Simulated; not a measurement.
# HfFe6Ge6: which magnetic order is lowest

Does HfFe6Ge6 prefer parallel or opposed moments?

Program: an electronic-structure code. Level of theory: PBEsol; plane-wave spin-polarised DFT, collinear, default PAW files, self-consistent single point. Results are calculated unless marked as measured.

## (1) The structure

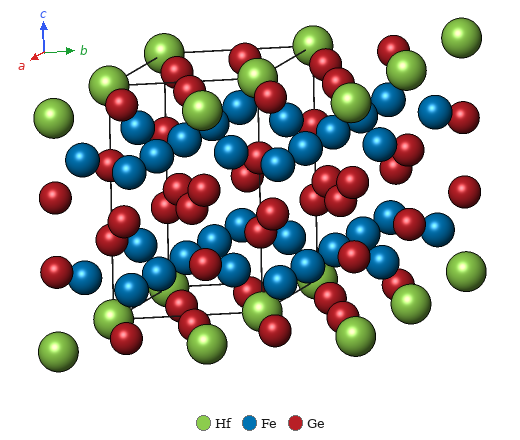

The cell as given, slightly off an axis (hafnium green, iron blue, germanium red). 2×2×1 cells are drawn. Some periodic images of atoms are drawn too.

## (2) Run 1 (ferro ++++++)

A self-consistent run from these starting moments shows which magnetic state they lead to.

All moments start parallel, the simplest order.

The input, input.yaml:

```yaml
crystal:
  lattice:
    - [5.025, 0.0, 0.0]
    - [-2.5125, 4.351777654, 0.0]
    - [0.0, 0.0, 8.0149]
  atoms:
    - { symbol: Hf, position: [0.0, 0.0, 0.0] }
    - { symbol: Fe, position: [0.5, 0.0, 0.248], spin: 2.8 }
    - { symbol: Fe, position: [0.5, 0.5, 0.248], spin: 2.8 }
    - { symbol: Fe, position: [0.0, 0.5, 0.248], spin: 2.8 }
    - { symbol: Fe, position: [0.0, 0.5, 0.752], spin: 2.8 }
    - { symbol: Fe, position: [0.5, 0.5, 0.752], spin: 2.8 }
    - { symbol: Fe, position: [0.5, 0.0, 0.752], spin: 2.8 }
    - { symbol: Ge, position: [0.3333333333, 0.6666666667, 0.5] }
    - { symbol: Ge, position: [0.6666666667, 0.3333333333, 0.5] }
    - { symbol: Ge, position: [0.3333333333, 0.6666666667, 0.0] }
    - { symbol: Ge, position: [0.6666666667, 0.3333333333, 0.0] }
    - { symbol: Ge, position: [0.0, 0.0, 0.341] }
    - { symbol: Ge, position: [0.0, 0.0, 0.659] }
magnetization:
  spin_polarized: true
kpoints:
  mp_grid: { grid: [10, 10, 6] }
hamiltonian:
  xc: pbesol
scf:
  occupations: { method: fermi_dirac, width: 0.1 }
  lower_state_search: "off"
checkpoint:
  write: ground.run
  compress: false
  write_wavefunctions: false
  write_every: 100000
```

The run is started by

```bash
$ dft run input.yaml --threads 8 --pin off --max-ram 16384MiB --backend cpu --events-out ev --progress --plain --runs-dir out
```

Numbers of over 12 decimals in the logs are rounded to 6 here.

Output:

```text
Engine: dft, aarch64-unknown-linux-gnu
Pseudopotentials: kind: paw
Pseudopotential: Hf, paw, valence charge 26, recommended cutoff 420 eV (normal), Hf.paw
Pseudopotential: Fe, paw, valence charge 16, recommended cutoff 420 eV (normal), Fe.paw
Pseudopotential: Ge, paw, valence charge 14, recommended cutoff 420 eV (normal), Ge.paw
Functional definition: PBEsol
  exchange = pbesol_x
  correlation = pbesol_c
Crystal: 13 atoms, lattice volume = 175.267 Å³
Basis set: ecut = 420 eV, 3441 PW (Γ)
Bands: 134, of which v1, the nominal top of the filled ones, is band 103 counted from 1 (102 counted from 0)
Symmetry: 24 space group operations
Space group: P6/mmm (ITA 191), of the structure as read, at distance tolerance 5.6e-5 Å
Magnetic group: BNS 191.233 (UNI 1463), of the structure as read, at distance tolerance 5.6e-5 Å
k-points: 56 of 600
Non-local potential: Hf, projectors of the file, l = 0: 3, l = 1: 2, l = 2: 2, l = 3: 3
Non-local potential: Fe, projectors of the file, l = 0: 3, l = 1: 2, l = 2: 3, l = 3: 1
Non-local potential: Ge, projectors of the file, l = 0: 2, l = 1: 2, l = 2: 3, l = 3: 1
PAW form: soft (Blöchl's): semilocal exchange-correlation on the pseudo side does not see the compensation charge
PAW frozen core: Hf, regenerated for the run's functional, and the local potential with it (the file was generated under x = pbe(κ = 0.804, μ = 0.219515), c = pbe(β = 0.066725))
PAW frozen core: Fe, regenerated for the run's functional, and the local potential with it (the file was generated under x = pbe(κ = 0.804, μ = 0.219515), c = pbe(β = 0.066725))
PAW frozen core: Ge, regenerated for the run's functional, and the local potential with it (the file was generated under x = pbe(κ = 0.804, μ = 0.219515), c = pbe(β = 0.066725))
PAW one-centre angular grid: Hf, 590 points (default); XC on 64 Gauss nodes
PAW one-centre angular grid: Fe, 590 points (default); XC on 64 Gauss nodes
PAW one-centre angular grid: Ge, 590 points (default); XC on 64 Gauss nodes
Initial density: superposition of atomic densities (chi_scale 0.1, normalization cell, long waves kept (reshape's long-wave potential 0.26 eV rms))
Starting moments: Σ|m| = 16.8 μB on 6 of 13 sites
Initial wavefunctions: pseudopotential atomic-orbital guess
Functional: x = pbesol(κ = 0.804, μ = 0.123457), c = pbesol(β = 0.046)
SCF iter   1: F=—  HF=-67821.604940 eV  |F-HF|=—  |Δ(HF+E_count)|=         —  Δρ=5.75e-2 (↑5.75e-2 ↓4.28e-2)  dr2=4.84e1  dr2_m=1.92e0  M=12.686 μB ∫|m|=13.621 μB  β_m=0.30  ethr=3.10e-3  ⟨swp⟩=5.0  Hψ=46520  notcnv=0  defer=371
preconditioner: auto → Kerker (q_TF=auto, 2.803 Å⁻¹)  [metal: Δε(μ)=0.001 eV  Ē_g=17.328 eV  σ=0.100 eV  W_gap=0.00  n_scr=66 (ndim 8)  ℏωp=35.0 eV  f_vac=0.000  D(μ)=9.99/eV (n_scr^D=98)]
spin=Collinear: Kerker preconditioning applied to the charge; magnetization (m = ρ↑ − ρ↓) channel mixes plain (no charge-response kernel on spin).
SCF iter   2: F=—  HF=-67819.096684 eV  |F-HF|=—  |Δ(HF+E_count)|=    2.51e0  Δρ=3.92e-2 (↑3.92e-2 ↓3.65e-2)  dr2=2.41e1  dr2_m=1.41e0  M=12.147 μB ∫|m|=13.160 μB  β_m=0.30  ethr=3.10e-3  ⟨swp⟩=2.0  Hψ=24350  notcnv=0  defer=1455
SCF iter   3: F=—  HF=-67816.637432 eV  |F-HF|=—  |Δ(HF+E_count)|=    2.46e0  Δρ=3.20e-2 (↑3.20e-2 ↓2.06e-2)  dr2=4.79e0  dr2_m=9.08e-1  M=11.789 μB ∫|m|=12.908 μB  β_m=0.30  ethr=3.10e-3  ⟨swp⟩=3.0  Hψ=21762  notcnv=0  defer=1455
SCF iter   4: F=—  HF=-67816.190627 eV  |F-HF|=—  |Δ(HF+E_count)|=   4.47e-1  Δρ=2.43e-2 (↑1.84e-2 ↓2.43e-2)  dr2=1.02e0  dr2_m=6.68e-1  M=11.260 μB ∫|m|=12.549 μB  β_m=0.30  ethr=2.32e-3  ⟨swp⟩=2.3  Hψ=18794  notcnv=0  defer=1457
SCF iter   5: F=—  HF=-67816.178213 eV  |F-HF|=—  |Δ(HF+E_count)|=   1.24e-2  Δρ=1.84e-2 (↑1.50e-2 ↓1.84e-2)  dr2=3.71e-1  dr2_m=4.03e-1  M=11.105 μB ∫|m|=12.457 μB  β_m=0.30  ethr=4.95e-4  ⟨swp⟩=2.1  Hψ=26499  notcnv=0  defer=1463
SCF iter   6: F=—  HF=-67816.140881 eV  |F-HF|=—  |Δ(HF+E_count)|=   3.73e-2  Δρ=1.31e-2 (↑1.31e-2 ↓1.08e-2)  dr2=3.51e-2  dr2_m=2.26e-1  M=11.104 μB ∫|m|=12.436 μB  β_m=0.30  ethr=1.80e-4  ⟨swp⟩=2.1  Hψ=28676  notcnv=0  defer=1460
SCF iter   7: F=—  HF=-67816.166153 eV  |F-HF|=—  |Δ(HF+E_count)|=   2.53e-2  Δρ=1.11e-2 (↑1.11e-2 ↓9.84e-3)  dr2=2.59e-2  dr2_m=1.75e-1  M=10.934 μB ∫|m|=12.285 μB  β_m=0.30  ethr=1.70e-5  ⟨swp⟩=2.0  Hψ=25178  notcnv=0  defer=1452
SCF iter   8: F=—  HF=-67816.190488 eV  |F-HF|=—  |Δ(HF+E_count)|=   2.43e-2  Δρ=9.73e-3 (↑9.73e-3 ↓9.50e-3)  dr2=3.97e-3  dr2_m=1.48e-1  M=10.745 μB ∫|m|=12.118 μB  β_m=0.30  ethr=1.25e-5  ⟨swp⟩=2.0  Hψ=22449  notcnv=0  defer=1450
Mixer restart at iter 8: flushing history
spin-set hold released at iteration 8 (site moments contracting): the magnetisation degrees of freedom join the quasi-Newton model from the next iteration; the mixer history was flushed
SCF iter   9: F=—  HF=-67816.206846 eV  |F-HF|=—  |Δ(HF+E_count)|=   1.64e-2  Δρ=8.70e-3 (↑8.70e-3 ↓8.66e-3)  dr2=2.83e-3  dr2_m=1.20e-1  M=10.597 μB ∫|m|=11.978 μB  β_m=0.29  ethr=1.93e-6  ⟨swp⟩=2.0  Hψ=24368  notcnv=0  defer=1450
[...]
SCF iter  11: F=—  HF=-67816.270331 eV  |F-HF|=—  |Δ(HF+E_count)|=   2.54e-2  Δρ=4.02e-3 (↑1.43e-3 ↓4.02e-3)  dr2=2.06e-2  dr2_m=1.06e-2  M=9.368 μB ∫|m|=10.704 μB  β_m=0.57  ethr=1.37e-6  ⟨swp⟩=2.4  Hψ=27176  notcnv=0  defer=1434
SCF iter  12: F=—  HF=-67816.275562 eV  |F-HF|=—  |Δ(HF+E_count)|=   5.23e-3  Δρ=1.88e-3 (↑1.88e-3 ↓9.99e-4)  dr2=4.12e-3  dr2_m=2.02e-3  M=8.990 μB ∫|m|=10.264 μB  β_m=0.64  ethr=1.37e-6  ⟨swp⟩=2.4  Hψ=26191  notcnv=0  defer=1434
SCF iter  13: F=—  HF=-67816.277599 eV  |F-HF|=—  |Δ(HF+E_count)|=   2.04e-3  Δρ=5.26e-4 (↑3.32e-4 ↓5.26e-4)  dr2=4.80e-4  dr2_m=1.35e-4  M=8.723 μB ∫|m|=9.938 μB  β_m=0.64  ethr=1.37e-6  ⟨swp⟩=2.0  Hψ=26134  notcnv=0  defer=1431
SCF iter  14: F=—  HF=-67816.277545 eV  |F-HF|=—  |Δ(HF+E_count)|=   5.37e-5  Δρ=2.53e-4 (↑1.51e-4 ↓2.53e-4)  dr2=1.79e-4  dr2_m=2.64e-5  M=8.707 μB ∫|m|=9.910 μB  β_m=0.68  ethr=2.33e-7  ⟨swp⟩=2.1  Hψ=25482  notcnv=0  defer=1422
SCF iter  15: F=—  HF=-67816.277554 eV  |F-HF|=—  |Δ(HF+E_count)|=   9.21e-6  Δρ=8.57e-5 (↑8.57e-5 ↓8.56e-5)  dr2=1.65e-5  dr2_m=6.98e-6  M=8.717 μB ∫|m|=9.920 μB  β_m=0.67  ethr=8.71e-8  ⟨swp⟩=2.0  Hψ=23106  notcnv=0  defer=1422
SCF iter  16: F=—  HF=-67816.277547 eV  |F-HF|=—  |Δ(HF+E_count)|=   7.30e-6  Δρ=6.70e-5 (↑2.60e-5 ↓6.70e-5)  dr2=9.03e-6  dr2_m=1.81e-6  M=8.712 μB ∫|m|=9.913 μB  β_m=0.83  ethr=8.01e-9  ⟨swp⟩=2.0  Hψ=25025  notcnv=0  defer=1424
SCF iter  17: F=—  HF=-67816.277548 eV  |F-HF|=—  |Δ(HF+E_count)|=   1.18e-6  Δρ=1.60e-5 (↑1.60e-5 ↓8.09e-6)  dr2=7.08e-7  dr2_m=1.04e-7  M=8.703 μB ∫|m|=9.903 μB  β_m=0.82  ethr=4.38e-9  ⟨swp⟩=2.0  Hψ=21148  notcnv=0  defer=1424
iter 18 met the thresholds in force, and the SCF goes on: an eigenvalue changes by 1.07 meV, over its tolerance of 0.50 meV (output.eigenvalues, Limitations)
SCF iter  18: F=-67816.277548 eV  HF=-67816.277548 eV  |F-HF|=2.19e-8  |Δ(HF+E_count)|=   3.02e-8  Δρ=4.40e-6 (↑1.53e-6 ↓4.40e-6)  dr2=3.18e-8  dr2_m=7.04e-9  M=8.705 μB ∫|m|=9.904 μB  β_m=0.91  ethr=4.85e-11  ⟨swp⟩=1.8  Hψ=40595  notcnv=0
SCF iter  19: F=-67816.277548 eV  HF=-67816.277548 eV  |F-HF|=8.48e-9  |Δ(HF+E_count)|=   1.34e-8  Δρ=1.46e-6 (↑1.46e-6 ↓1.43e-6)  dr2=5.97e-9  dr2_m=1.79e-9  M=8.705 μB ∫|m|=9.905 μB  ethr=1.54e-11  ⟨swp⟩=1.1  Hψ=39905  notcnv=0
SCF 1 converged in 19 iterations: F = -67816.277548 eV  dr2 = 5.97e-9
  greatest PAW one-centre occupation: 1.002 electrons in one spin orbital (limit 2), on the Fe atom at site 6 (counted from 0), in its partial waves of l = 1
SCF converged after 19 iterations
an eigenvalue changed by more than its tolerance at an iteration that met the thresholds in force, so the SCF went on 1 time: the last check found none over its tolerance
Magnetization: 8.7052 μB (107.3526 up, 98.6474 down)
Absolute magnetization: 9.9113 μB (∫|ρ↑−ρ↓|, with the PAW one-centre terms)
Spin contamination: 0.2699 ħ² per cell (⟨S²⟩ above its minimum at these occupations)
Per-site moments (μB) at R_I (Å): [(-0.00420159, 1.12739587125), (1.508068, 1.015048), (1.508068, 1.015048), (1.508068, 1.015048), (1.508068, 1.015048), (1.508068, 1.015048), (1.508068, 1.015048), (-0.042188, 1.025760), (-0.042188, 1.025760), (-0.036253, 1.015048), (-0.036253, 1.015048), (-0.039801, 1.051355), (-0.039801, 1.051355)]
Free energy (F): -67816.277548 eV
Harris-Foulkes:  -67816.277548 eV  (|F-HF|=8.48e-9)
Internal energy: -67815.856697 eV  (E = F + TS)
E sigma→0 (E₀):  -67816.067123 eV
Entropy (-TS):   -0.420851 eV (-32.373 meV/atom)
Fermi energy:    17.454798 eV
--- Per-component energies (eV) ---
  E_band       = -1607.798497
  E_kinetic    = 3223.550686
  E_local      = -30068.576251  (includes V_loc(G=0)·N_el)
  E_nonlocal   = 2600.807908
  E_hartree    = 13230.355056
  E_xc         = -1460.470211
  E_vxc        = -1576.991024  (∫ρ·V_xc dr)
  E_paw        = -26693.476078  (= ΣΔE_a)
  E_vpaw       = -2247.305428  (= ΣTr[D̂ρ^β])
  E_aug_tail   = 0.006506  (compensation charges beyond the density's cutoff)
  E_ewald      = -28655.888233
  E_core_change = 7.833919  (= ΣΔE_core)
  E_smearing   = -0.420851  (= −TS)
  E_closure    = 0.000000  (closes the sum)
  Σ components = -67816.277548   (vs F -67816.277548, Δ=0.00e0)
```

Elapsed: 46 s, on 8 threads of Arm Neoverse V1, shared host; peak memory 2.5 GiB.

In the SCF lines HF is the Harris–Foulkes energy and dr2 the Hartree energy of the density residual, in eV; the loop may stop once dr2 is under the threshold and the program's other checks hold. Hψ counts applications of the Hamiltonian.

Site moment by atom:

| atom | site moment (μB) |
| --- | --- |
| Hf1 | 0.00 |
| Fe2 | 1.51 |
| Fe3 | 1.51 |
| Fe4 | 1.51 |
| Fe5 | 1.51 |
| Fe6 | 1.51 |
| Fe7 | 1.51 |
| Ge8 | -0.04 |
| Ge9 | -0.04 |
| Ge10 | -0.04 |
| Ge11 | -0.04 |
| Ge12 | -0.04 |
| Ge13 | -0.04 |

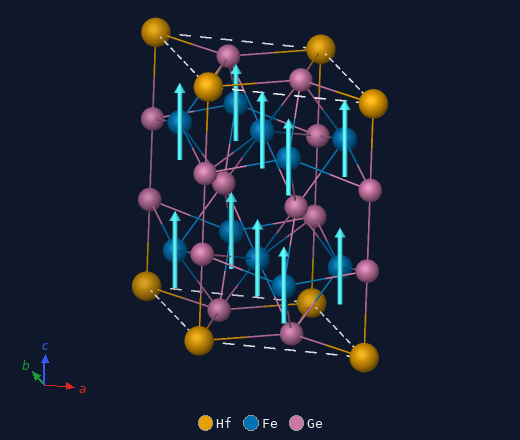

Site moment as arrows, the longest 1.51 μB. Up and down stand for the sign. Arrows give size and sign along the axis of quantisation, drawn up and down the page. Some periodic images of atoms are drawn too.

The run ends ferromagnetic, with moments up to 1.51 μB.

## (3) Run 2 (antiferro ++−−+−)

Now an order with opposed moments, at the same cutoff and smearing.

Changes to input.yaml since step 2:

```diff
@@ -9,6 +9,6 @@
     - { symbol: Fe, position: [0.5, 0.5, 0.248], spin: 2.8 }
-    - { symbol: Fe, position: [0.0, 0.5, 0.248], spin: 2.8 }
-    - { symbol: Fe, position: [0.0, 0.5, 0.752], spin: 2.8 }
+    - { symbol: Fe, position: [0.0, 0.5, 0.248], spin: -2.8 }
+    - { symbol: Fe, position: [0.0, 0.5, 0.752], spin: -2.8 }
     - { symbol: Fe, position: [0.5, 0.5, 0.752], spin: 2.8 }
-    - { symbol: Fe, position: [0.5, 0.0, 0.752], spin: 2.8 }
+    - { symbol: Fe, position: [0.5, 0.0, 0.752], spin: -2.8 }
     - { symbol: Ge, position: [0.3333333333, 0.6666666667, 0.5] }
```

Output:

```text
Engine: dft, aarch64-unknown-linux-gnu
Pseudopotentials: kind: paw
Pseudopotential: Hf, paw, valence charge 26, recommended cutoff 420 eV (normal), Hf.paw
Pseudopotential: Fe, paw, valence charge 16, recommended cutoff 420 eV (normal), Fe.paw
Pseudopotential: Ge, paw, valence charge 14, recommended cutoff 420 eV (normal), Ge.paw
Functional definition: PBEsol
  exchange = pbesol_x
  correlation = pbesol_c
Crystal: 13 atoms, lattice volume = 175.267 Å³
Basis set: ecut = 420 eV, 3441 PW (Γ)
Bands: 134, of which v1, the nominal top of the filled ones, is band 103 counted from 1 (102 counted from 0)
Symmetry: 2 space group operations
Space group: P2 (ITA 3), of the structure as read, at distance tolerance 5.6e-5 Å
Magnetic group: BNS 21.40 (UNI 138), of the structure as read, at distance tolerance 5.6e-5 Å
k-points: 208 of 600 (time reversal used)
Non-local potential: Hf, projectors of the file, l = 0: 3, l = 1: 2, l = 2: 2, l = 3: 3
Non-local potential: Fe, projectors of the file, l = 0: 3, l = 1: 2, l = 2: 3, l = 3: 1
Non-local potential: Ge, projectors of the file, l = 0: 2, l = 1: 2, l = 2: 3, l = 3: 1
PAW form: soft (Blöchl's): semilocal exchange-correlation on the pseudo side does not see the compensation charge
PAW frozen core: Hf, regenerated for the run's functional, and the local potential with it (the file was generated under x = pbe(κ = 0.804, μ = 0.219515), c = pbe(β = 0.066725))
PAW frozen core: Fe, regenerated for the run's functional, and the local potential with it (the file was generated under x = pbe(κ = 0.804, μ = 0.219515), c = pbe(β = 0.066725))
PAW frozen core: Ge, regenerated for the run's functional, and the local potential with it (the file was generated under x = pbe(κ = 0.804, μ = 0.219515), c = pbe(β = 0.066725))
PAW one-centre angular grid: Hf, 590 points (default); XC on 64 Gauss nodes
PAW one-centre angular grid: Fe, 590 points (default); XC on 64 Gauss nodes
PAW one-centre angular grid: Ge, 590 points (default); XC on 64 Gauss nodes
Initial density: superposition of atomic densities (chi_scale 0.1, normalization cell, long waves kept (reshape's long-wave potential 0.26 eV rms))
Starting moments: Σ|m| = 16.8 μB on 6 of 13 sites
Starting magnetic order: altermagnet, d-wave, planar spin-momentum locking; spin-degenerate planes through Γ normal to [1 0 0], [1 2 0] of the run's lattice
Initial wavefunctions: pseudopotential atomic-orbital guess
Functional: x = pbesol(κ = 0.804, μ = 0.123457), c = pbesol(β = 0.046)
SCF iter   1: F=—  HF=-67820.842821 eV  |F-HF|=—  |Δ(HF+E_count)|=         —  Δρ=5.87e-2 (↑5.87e-2 ↓5.87e-2)  dr2=4.55e1  dr2_m=3.47e0  M=-0.000 μB ∫|m|=12.638 μB  β_m=0.30  ethr=3.10e-3  ⟨swp⟩=4.5  Hψ=168843  notcnv=0  defer=2176
[...]
SCF iter   3: F=—  HF=-67817.074060 eV  |F-HF|=—  |Δ(HF+E_count)|=    1.46e0  Δρ=6.68e-2 (↑6.68e-2 ↓6.68e-2)  dr2=2.54e1  dr2_m=2.87e0  M=0.000 μB ∫|m|=11.455 μB  β_m=0.30  ethr=3.10e-3  ⟨swp⟩=3.2  Hψ=74101  notcnv=0  defer=5638
SCF iter   4: F=—  HF=-67816.005047 eV  |F-HF|=—  |Δ(HF+E_count)|=    1.07e0  Δρ=3.22e-2 (↑3.22e-2 ↓3.22e-2)  dr2=4.44e0  dr2_m=1.09e0  M=-0.000 μB ∫|m|=11.409 μB  β_m=0.30  ethr=3.10e-3  ⟨swp⟩=2.2  Hψ=71095  notcnv=0  defer=5628
SCF iter   5: F=—  HF=-67815.714342 eV  |F-HF|=—  |Δ(HF+E_count)|=   2.91e-1  Δρ=2.33e-2 (↑2.33e-2 ↓2.33e-2)  dr2=8.44e-1  dr2_m=7.78e-1  M=-0.000 μB ∫|m|=11.046 μB  β_m=0.30  ethr=2.16e-3  ⟨swp⟩=2.2  Hψ=58646  notcnv=0  defer=5632
SCF iter   6: F=—  HF=-67815.729329 eV  |F-HF|=—  |Δ(HF+E_count)|=   1.50e-2  Δρ=2.05e-2 (↑2.05e-2 ↓2.05e-2)  dr2=7.40e-1  dr2_m=5.37e-1  M=0.000 μB ∫|m|=10.853 μB  β_m=0.30  ethr=4.10e-4  ⟨swp⟩=2.2  Hψ=110626  notcnv=0  defer=5566
SCF iter   7: F=—  HF=-67815.741819 eV  |F-HF|=—  |Δ(HF+E_count)|=   1.25e-2  Δρ=1.63e-2 (↑1.63e-2 ↓1.63e-2)  dr2=2.27e-1  dr2_m=3.89e-1  M=-0.000 μB ∫|m|=10.626 μB  β_m=0.30  ethr=3.59e-4  ⟨swp⟩=2.0  Hψ=56532  notcnv=0  defer=5560
SCF iter   8: F=—  HF=-67815.722463 eV  |F-HF|=—  |Δ(HF+E_count)|=   1.94e-2  Δρ=1.30e-2 (↑1.30e-2 ↓1.29e-2)  dr2=5.41e-2  dr2_m=2.58e-1  M=0.000 μB ∫|m|=10.518 μB  β_m=0.30  ethr=1.10e-4  ⟨swp⟩=2.1  Hψ=97813  notcnv=0  defer=5560
SCF iter   9: F=—  HF=-67815.745397 eV  |F-HF|=—  |Δ(HF+E_count)|=   2.29e-2  Δρ=1.17e-2 (↑1.15e-2 ↓1.17e-2)  dr2=1.39e-2  dr2_m=2.15e-1  M=-0.001 μB ∫|m|=10.313 μB  β_m=0.30  ethr=2.63e-5  ⟨swp⟩=2.0  Hψ=83088  notcnv=0  defer=5558
Mixer restart at iter 9: flushing history
spin-set hold released at iteration 9 (site moments contracting): the magnetisation degrees of freedom join the quasi-Newton model from the next iteration; the mixer history was flushed
[...]
SCF iter  19: F=—  HF=-67815.855055 eV  |F-HF|=—  |Δ(HF+E_count)|=   3.17e-2  Δρ=7.73e-3 (↑7.05e-3 ↓7.73e-3)  dr2=3.06e-1  dr2_m=3.82e-2  M=-0.075 μB ∫|m|=8.809 μB  β_m=0.99  ethr=4.97e-6  ⟨swp⟩=2.0  Hψ=101539  notcnv=0  defer=5413  recentre
[...]
SCF iter  23: F=—  HF=-67815.803760 eV  |F-HF|=—  |Δ(HF+E_count)|=   4.05e-2  Δρ=6.31e-3 (↑6.11e-3 ↓6.31e-3)  dr2=1.57e-1  dr2_m=3.34e-2  M=-0.000 μB ∫|m|=9.321 μB  β_m=0.82  ethr=8.39e-7  ⟨swp⟩=3.0  Hψ=112060  notcnv=0  defer=5410  recentre
SCF iter  24: F=—  HF=-67815.827080 eV  |F-HF|=—  |Δ(HF+E_count)|=   2.33e-2  Δρ=7.44e-3 (↑6.67e-3 ↓7.44e-3)  dr2=2.68e-1  dr2_m=2.60e-2  M=0.006 μB ∫|m|=9.100 μB  β_m=0.36  ethr=8.39e-7  ⟨swp⟩=2.1  Hψ=103527  notcnv=0  defer=5411
SCF iter  25: F=—  HF=-67815.859578 eV  |F-HF|=—  |Δ(HF+E_count)|=   3.25e-2  Δρ=7.58e-3 (↑7.58e-3 ↓4.53e-3)  dr2=1.63e-1  dr2_m=3.13e-2  M=0.021 μB ∫|m|=8.646 μB  β_m=0.76  ethr=8.39e-7  ⟨swp⟩=2.9  Hψ=109333  notcnv=0  defer=5412
SCF iter  26: F=—  HF=-67815.824329 eV  |F-HF|=—  |Δ(HF+E_count)|=   3.52e-2  Δρ=4.56e-3 (↑4.56e-3 ↓4.56e-3)  dr2=3.14e-2  dr2_m=2.72e-2  M=0.008 μB ∫|m|=9.036 μB  β_m=0.88  ethr=8.39e-7  ⟨swp⟩=2.7  Hψ=103532  notcnv=0  defer=5412
SCF iter  27: F=—  HF=-67815.822702 eV  |F-HF|=—  |Δ(HF+E_count)|=   1.63e-3  Δρ=4.96e-3 (↑4.33e-3 ↓4.96e-3)  dr2=5.53e-2  dr2_m=2.47e-2  M=-0.003 μB ∫|m|=9.064 μB  β_m=0.80  ethr=8.39e-7  ⟨swp⟩=2.0  Hψ=77156  notcnv=0  defer=5412
Error: SIGTERM received: cancelled by the caller after 27 completed SCF iterations
```

It took 6.3 min on 8 threads; peak memory 6.3 GiB.

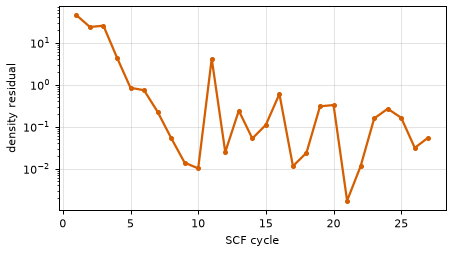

Residual by cycle in this run.

The run was cut off at its time limit.

After 27 cycles the residual stands at 0.055.

The program's message: “Error: SIGTERM received: cancelled by the caller after 27 completed SCF iterations”

(Continued in part 2 of 2.)

[Logs and program files are shortened in this print: banners, set-up blocks, solver, clock and traceback lines can be left out without a mark of their own.]

[Logs are printed without paths, hosts, clocks, repeated set-up lines and the standing remarks that a program may print on its own settings, such as how far it seeks lower states.]

[Hosts, paths, dates, database ids (printed as entryN), source tags and the programs' standing remarks are cut or masked in the printed files.]

[Where a cell is said to come from a database of computed structures, the database is the Materials Project.]
